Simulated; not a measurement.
# Formation energy of V_S(2) in SrAl₂S₄

An S vacancy (V_S(2)) in SrAl₂S₄ (Cccm), in a supercell of 56 atoms. The energies are PBEsol results of an electronic-structure code. The number in brackets tells inequivalent sites apart, in the order of the run's input. Formation energies are given with chemical potentials of the pure elements. For S this is the S-rich limit, where the defect costs the most; other conditions shift all charge states alike. Each straight piece belongs to one charge state, whose charge is the slope; dots mark the transition levels.

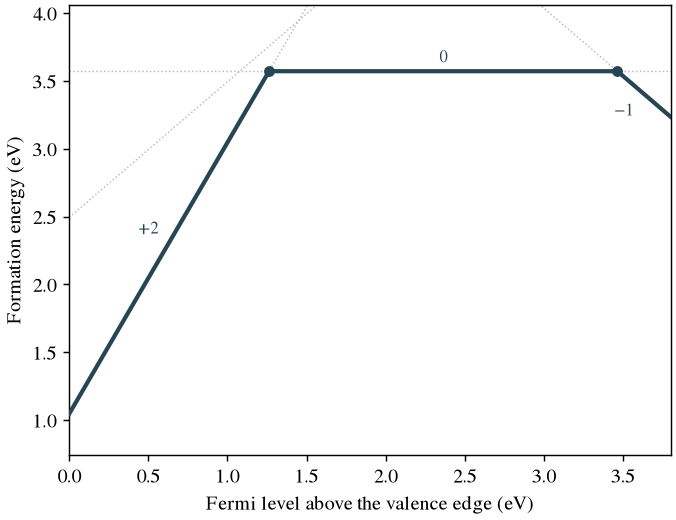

As the Fermi level rises through the gap, the lowest state goes +2 → 0 → −1. The transition levels are ε(+2/0) = 1.26 eV and ε(0/−1) = 3.46 eV above the valence edge. +1 is never the lowest state: the defect goes from +2 straight to 0, which is called negative-U behaviour.

Charge states from +2 to −1 were run. The corrections for finite cell size reach 0.41 eV. The gap of 3.80 eV is that of PBEsol, which is as a rule too small; with a hybrid functional levels can move by an eV or more too. The host's structure is taken as given; whether SrAl₂S₄ has it at room conditions isn't tested.

Values given without a source come from calculations.

Measured cost of this study's runs, whether or not they are used above, all on 4 threads of Arm Neoverse V2, shared host:

| run | level | formula | atoms | charge | k-mesh | cutoff | wall time |
| --- | --- | --- | --- | --- | --- | --- | --- |
| cell relaxation | PBEsol | SrAl2S4 | 14 | 0 | 6×6×3 | 420 eV | 32 s |
| DFPT phonons | PBEsol | SrAl2S4 | 14 | 0 | 5×5×3 | 420 eV | 5.9 min |
| relaxation of atoms | PBEsol, spin-polarised | Sr8Al16S31 | 55 | -1 | 1×1×1 | 420 eV | 72 s |
| relaxation of atoms | PBEsol | Sr8Al16S31 | 55 | 0 | 1×1×1 | 420 eV | 27 s |
| relaxation of atoms | PBEsol, spin-polarised | Sr8Al16S31 | 55 | +1 | 1×1×1 | 420 eV | 54 s |
| relaxation of atoms | PBEsol | Sr8Al16S31 | 55 | +2 | 1×1×1 | 420 eV | 53 s |
| relaxation of atoms and bands | PBEsol | SrAl2S4 | 28 | 0 | 1×1×2 | 420 eV | 4.8 min |
| SCF and fields at the nuclei, from a saved state | PBEsol, spin-polarised | Sr8Al16S31 | 55 | -1 | 2×2×2 | 420 eV | 2.2 min |
| SCF, from a saved state | PBEsol | Sr8Al16S31 | 55 | 0 | 2×2×2 | 420 eV | 66 s |
| SCF and fields at the nuclei, from a saved state | PBEsol, spin-polarised | Sr8Al16S31 | 55 | +1 | 2×2×2 | 420 eV | 2.6 min |
| SCF, from a saved state | PBEsol | Sr8Al16S31 | 55 | +2 | 2×2×2 | 420 eV | 64 s |
| SCF and bands | PBEsol | SrAl2S4 | 28 | 0 | 2×2×4 | 420 eV | 8 min |
| place-levels (post-processing) | PBEsol | Sr8Al16S31 | 55 | 0 | – | – | 0.21 s |

Each time is that of one step. Some steps read the files of earlier runs, which need not all be listed here.
